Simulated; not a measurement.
# C₂H₆SSi: one molecule under many settings, part 2 of 2

Gaussian basis; the settings change from run to run.

## 6. RPBE/def2-mTZVPP

The input, in.yaml:

```yaml
crystal:
  periodic: [false, false, false]
  atoms:
    - {symbol: C, position_ang: [-0.708806, 0.271305, -0.357525]}
    - {symbol: C, position_ang: [-0.102445, -1.142085, -0.473432]}
    - {symbol: S, position_ang: [1.169414, -1.170939, 0.875224]}
    - {symbol: Si, position_ang: [0.674939, 0.903137, 0.746107]}
    - {symbol: H, position_ang: [-0.872890, 0.762370, -1.317144]}
    - {symbol: H, position_ang: [-1.657027, 0.247663, 0.182869]}
    - {symbol: H, position_ang: [-0.819404, -1.948677, -0.319703]}
    - {symbol: H, position_ang: [0.396547, -1.296862, -1.429905]}
    - {symbol: H, position_ang: [0.304589, 1.571733, 2.022117]}
    - {symbol: H, position_ang: [1.698082, 1.751254, 0.074292]}
basis:
  gaussian: {orbitals: def2-mTZVPP}
hamiltonian: {xc: {name: RPBE}}
output: {forces: true}
```

Command:

```
dft run in.yaml --threads 2 --pin off --events-out ev --progress --plain --max-ram 4352MiB
```

The program printed, cut to the lines that bear on the results:

```text
Functional definition: RPBE
  name "RPBE"
  cite "Hammer, Hansen & Nørskov, Phys. Rev. B 59, 7413 (1999) doi:10.1103/PhysRevB.59.7413"
  cite "Perdew, Burke & Ernzerhof, Phys. Rev. Lett. 77, 3865 (1996) doi:10.1103/PhysRevLett.77.3865"
[...]
1208 factors; their error is unknown
[...]
mean field -20884.50388083 eV, -767.4913615952 hartree, gradient 4.1e-5 eV, S^2 0.000000; 0 other end points of the search recorded, 0 dependent functions left out
[...]
reference -20884.50391942 eV, -767.4913630134 hartree; 24, 24 occupied and 98, 98 virtual orbitals, 1208 factors
Total energy: -20884.50391942 eV, -767.4913630134 hartree
Atom 0 at    -0.708806     0.271305    -0.357525 Å, force    -0.245568     0.158981    -0.111869 eV/Å
Atom 1 at    -0.102445    -1.142085    -0.473432 Å, force    -0.210702    -0.189548    -0.321185 eV/Å
Atom 2 at     1.169414    -1.170939     0.875224 Å, force     0.646565    -0.570749     0.579779 eV/Å
Atom 3 at     0.674939     0.903137     0.746107 Å, force     0.149625     0.513606     0.165935 eV/Å
Atom 4 at    -0.872890     0.762370    -1.317144 Å, force    -0.066448     0.150274    -0.276078 eV/Å
Atom 5 at    -1.657027     0.247663     0.182869 Å, force    -0.280082     0.009053     0.126354 eV/Å
Atom 6 at    -0.819404    -1.948677    -0.319703 Å, force    -0.218107    -0.246499     0.024150 eV/Å
Atom 7 at     0.396547    -1.296862    -1.429905 Å, force     0.125535    -0.062023    -0.290742 eV/Å
Atom 8 at     0.304589     1.571733     2.022117 Å, force    -0.045033     0.102912     0.189084 eV/Å
Atom 9 at     1.698082     1.751254     0.074292 Å, force     0.144215     0.133993    -0.085428 eV/Å
Dipole moment:    -0.299701     0.156049    -0.242629 e Å
```

Run time: 2.1 s. Hardware: 2 threads of Arm Neoverse V1, shared host.

Largest force 1.039 eV/Å, dipole 2.00 D.

## 7. SVWN5/6-31++G**

Options: atoms shaken by 0.08 Å, density fitting with cc-pVTZ-jkfit.

The input, in.yaml:

```yaml
crystal:
  periodic: [false, false, false]
  atoms:
    - {symbol: C, position_ang: [-0.578022, 0.244593, -0.405368]}
    - {symbol: C, position_ang: [-0.187017, -1.108213, -0.513408]}
    - {symbol: S, position_ang: [1.095758, -1.142339, 0.902819]}
    - {symbol: Si, position_ang: [0.772284, 0.803968, 0.841577]}
    - {symbol: H, position_ang: [-0.895862, 0.758937, -1.272105]}
    - {symbol: H, position_ang: [-1.782863, 0.234394, 0.323501]}
    - {symbol: H, position_ang: [-0.835373, -1.949315, -0.513004]}
    - {symbol: H, position_ang: [0.250426, -1.347436, -1.412870]}
    - {symbol: H, position_ang: [0.321199, 1.571266, 1.908546]}
    - {symbol: H, position_ang: [1.623117, 1.647183, 0.040308]}
basis:
  gaussian: {orbitals: "6-31++G**", fitting: {mean_field: cc-pVTZ-jkfit}}
hamiltonian: {xc: {name: SVWN5}}
```

The command is unchanged.

The program printed:

```text
Functional definition: SVWN5
  name "SVWN5"
  cite "Dirac, Proc. Camb. Phil. Soc. 26, 376 (1930) doi:10.1017/S0305004100016108"
  cite "Slater, Phys. Rev. 81, 385 (1951) doi:10.1103/PhysRev.81.385"
  cite "Vosko, Wilk & Nusair, Can. J. Phys. 58, 1200 (1980) doi:10.1139/p80-159"
  exchange = slater_x
  correlation = vwn5_c
580 factors; integrals over basis functions are off by at most 2.0e-1 eV
mean field evaluation 1: about -20774.3564 eV, gradient 8.6e1 eV
mean field evaluation 2: about -20658.5200 eV, gradient 1.9e2 eV
mean field evaluation 4: about -20792.4953 eV, gradient 1.3e1 eV
mean field evaluation 8: about -20793.0680 eV, gradient 7.7e-2 eV
mean field evaluation 16: about -20793.0637 eV, gradient 2.1e-5 eV
mean field -20793.06373965 eV, -764.1309983874 hartree, gradient 2.1e-5 eV, S^2 0.000000; 0 other end points of the search recorded, 0 dependent functions left out
reference -20793.06381950 eV, -764.1310013216 hartree; 24, 24 occupied and 96, 96 virtual orbitals, 580 factors
Total energy: -20793.06381950 eV, -764.1310013216 hartree
```

It took 1.1 s on 2 threads of Arm Neoverse V1, shared host.

## 8. CAM-B3LYP/6-31G*

This run has charge +1, multiplicity 2, D3(BJ) with three-body dispersion.

The input, in.yaml:

```yaml
crystal:
  periodic: [false, false, false]
  atoms:
    - {symbol: C, position_ang: [-0.708806, 0.271305, -0.357525]}
    - {symbol: C, position_ang: [-0.102445, -1.142085, -0.473432]}
    - {symbol: S, position_ang: [1.169414, -1.170939, 0.875224]}
    - {symbol: Si, position_ang: [0.674939, 0.903137, 0.746107]}
    - {symbol: H, position_ang: [-0.872890, 0.762370, -1.317144]}
    - {symbol: H, position_ang: [-1.657027, 0.247663, 0.182869]}
    - {symbol: H, position_ang: [-0.819404, -1.948677, -0.319703]}
    - {symbol: H, position_ang: [0.396547, -1.296862, -1.429905]}
    - {symbol: H, position_ang: [0.304589, 1.571733, 2.022117]}
    - {symbol: H, position_ang: [1.698082, 1.751254, 0.074292]}
basis:
  gaussian: {orbitals: "6-31G*"}
total_charge: 1
magnetization: {spin_polarized: true, initial_magnetization: 1}
hamiltonian: {xc: {name: CAM-B3LYP}, dispersion: d3bjatm}
output: {forces: true}
```

Launched as before.

The program printed, cut to the lines that bear on the results:

```text
Functional definition: CAM-B3LYP
  name "CAM-B3LYP"
  cite "Yanai, Tew & Handy, Chem. Phys. Lett. 393, 51 (2004) doi:10.1016/j.cplett.2004.06.011"
  cite "Iikura, Tsuneda, Yanai & Hirao, J. Chem. Phys. 115, 3540 (2001) doi:10.1063/1.1383587"
  cite "Becke, Phys. Rev. A 38, 3098 (1988) doi:10.1103/PhysRevA.38.3098"
  cite "Lee, Yang & Parr, Phys. Rev. B 37, 785 (1988) doi:10.1103/PhysRevB.37.785"
  cite "Vosko, Wilk & Nusair, Can. J. Phys. 58, 1200 (1980) doi:10.1139/p80-159"
[...]
  # Exact exchange under (alpha + beta erf(omega r))/r, Becke's under what is left of 1/r.
[...]
813 factors; integrals over basis functions are off by at most 8.8e-4 eV
292 factors; integrals over basis functions are off by at most 5.1e-6 eV
[...]
mean field -20874.13523524 eV, -767.1103208981 hartree, gradient 4.9e-5 eV, S^2 0.754454; 2 other end points of the search recorded, 0 dependent functions left out
[...]
Atom 0 at    -0.708806     0.271305    -0.357525 Å, force     0.154374    -0.093200     0.246391 eV/Å
Atom 1 at    -0.102445    -1.142085    -0.473432 Å, force    -0.350025     0.378423     0.071504 eV/Å
Atom 2 at     1.169414    -1.170939     0.875224 Å, force     0.271265    -1.457162    -0.170211 eV/Å
Atom 3 at     0.674939     0.903137     0.746107 Å, force    -0.848440     2.761493    -0.157130 eV/Å
Atom 4 at    -0.872890     0.762370    -1.317144 Å, force     0.082821    -0.009404    -0.008540 eV/Å
Atom 5 at    -1.657027     0.247663     0.182869 Å, force    -0.055313    -0.017018    -0.006551 eV/Å
Atom 6 at    -0.819404    -1.948677    -0.319703 Å, force     0.111746    -0.337359     0.061459 eV/Å
Atom 7 at     0.396547    -1.296862    -1.429905 Å, force     0.292686    -0.242184    -0.094084 eV/Å
Atom 8 at     0.304589     1.571733     2.022117 Å, force     0.170448    -0.461086     0.030021 eV/Å
Atom 9 at     1.698082     1.751254     0.074292 Å, force     0.170438    -0.522504     0.027142 eV/Å
Dipole moment:    -0.032046    -0.065677    -0.103463 e Å
```

Run time: 4.8 s. Hardware: 2 threads of Arm Neoverse V1, shared host.

Largest force 2.893 eV/Å, ⟨S²⟩ 0.754.

## 9. r2SCAN/def2-mTZVP

Options: D4 dispersion.

Changes to in.yaml since step 8:

```diff
@@ -14,6 +14,3 @@
 basis:
-  gaussian: {orbitals: "6-31G*"}
-total_charge: 1
-magnetization: {spin_polarized: true, initial_magnetization: 1}
-hamiltonian: {xc: {name: CAM-B3LYP}, dispersion: d3bjatm}
-output: {forces: true}
+  gaussian: {orbitals: def2-mTZVP}
+hamiltonian: {xc: {name: r2SCAN}, dispersion: d4}
```

The command is unchanged.

The program printed:

```text
Functional definition: r2SCAN
  name "r2SCAN"
  cite "Furness, Kaplan, Ning, Perdew & Sun, J. Phys. Chem. Lett. 11, 8208 (2020) doi:10.1021/acs.jpclett.0c02405"
  cite "Furness, Kaplan, Ning, Perdew & Sun, J. Phys. Chem. Lett. 11, 9248 (2020) doi:10.1021/acs.jpclett.0c03077"
  parent r2scan
  parameter k0 = 0.174
  parameter k1 = 0.065
  parameter a1 = 4.9479
  exchange = r2scan_x(k0 = k0, k1 = k1, a1 = a1)
  correlation = r2scan_c
1072 factors; their error is unknown
mean field evaluation 1: about -20873.8762 eV, gradient 6.2e1 eV
mean field evaluation 2: about -20856.5010 eV, gradient 9.7e1 eV
mean field evaluation 4: about -20882.9040 eV, gradient 5.3e0 eV
mean field evaluation 8: about -20882.9786 eV, gradient 2.3e-1 eV
mean field evaluation 16: about -20882.9234 eV, gradient 8.7e-4 eV
mean field -20882.92342141 eV, -767.4332807831 hartree, gradient 5.1e-5 eV, S^2 0.000000; 0 other end points of the search recorded, 0 dependent functions left out
reference -20882.92343347 eV, -767.4332812260 hartree; 24, 24 occupied and 76, 76 virtual orbitals, 1072 factors
Total energy: -20882.97888301 eV, -767.4353189593 hartree
```

It took 3.5 s on 2 threads of Arm Neoverse V1, shared host.

## 10. RPA/def2-mTZVPP

Options: the search for lower states set to full.

Changes to in.yaml since step 9:

```diff
@@ -14,3 +14,5 @@
 basis:
-  gaussian: {orbitals: def2-mTZVP}
-hamiltonian: {xc: {name: r2SCAN}, dispersion: d4}
+  gaussian: {orbitals: def2-mTZVPP}
+hamiltonian: {xc: {name: HF}}
+correlation: {method: rpa}
+scf: {lower_state_search: full}
```

Launched as before.

The program printed:

```text
Functional definition: HF
  name "HF"
  cite "Fock, Z. Phys. 61, 126 (1930) doi:10.1007/BF01340294"
  parent pbe
  exchange = exact_x
  correlation = 0
1136 factors; integrals over basis functions are off by at most 1.2e-3 eV
mean field evaluation 1: about -20834.7479 eV, gradient 2.5e1 eV
mean field evaluation 2: about -20834.7494 eV, gradient 2.5e1 eV
mean field evaluation 4: about -20836.6847 eV, gradient 3.2e0 eV
mean field evaluation 8: about -20836.7198 eV, gradient 1.8e-4 eV
mean field -20836.71982029 eV, -765.7353297598 hartree, gradient 9.4e-7 eV, S^2 0.000000; 0 other end points of the search recorded, 0 dependent functions left out
12 core orbitals not correlated: weight in the atoms' cores, before any rotation towards them, 1.000 or more for the frozen orbitals, at most 0.000 for the correlated occupied ones
reference -20836.71982029 eV, -765.7353297598 hartree; 12, 12 occupied and 98, 98 virtual orbitals, 1136 factors
Total energy: -20854.29091614 eV, -766.3810556221 hartree
```

Wall time 1.9 s (2 threads of Arm Neoverse V1, shared host).

## 11. The runs in one table

```
             level  charge  multiplicity               geometry  functions  energy (eV)   time
  MP2/x2c-TZVPPall       1             2  relaxed, point charge        230   -20887.106   31 s
revPBE0/def2-TZVPP       1             2                 scaled        230   -20907.522   15 s
   PBE0/def2-TZVPP      -1             2                relaxed        230   -20875.694   21 s
    r2SCAN50/6-31G      -1             2  relaxed, point charge         56   -20879.275  9.5 s
  RPBE/def2-mTZVPP       0             1                relaxed        122   -20884.504  2.1 s
   SVWN5/6-31++G**       0             1                 shaken        120   -20793.064  1.1 s
  CAM-B3LYP/6-31G*       1             2                relaxed         80   -20874.340  4.8 s
 r2SCAN/def2-mTZVP       0             1                relaxed        100   -20882.979  3.5 s
   RPA/def2-mTZVPP       0             1                relaxed        122   -20854.291  1.9 s
```

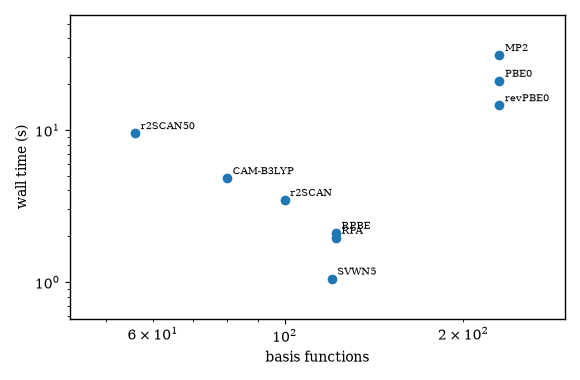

Wall time against the number of basis functions (shared host).

## 12. What came out

What follows sums up all 2 parts.

| quantity | value |
| --- | --- |
| runs | 9 |
| quickest | SVWN5/6-31++G**, 1.1 s |
| slowest | MP2/x2c-TZVPPall, 31 s |
| spread of total energies, same state and geometry | 30.2 eV |

**Reading.** Run time spans a factor of 30, from SVWN5/6-31++G** to MP2/x2c-TZVPPall. The jobs differ in tasks and options as well as level. Total energies at one charge and spin differ by 30 eV between levels, so only differences within one level mean anything. At the PBE0-D4/def2-TZVP geometry and in the same state, runs without warnings or point charges leave forces up to 1.04 eV/Å (RPBE/def2-mTZVPP).
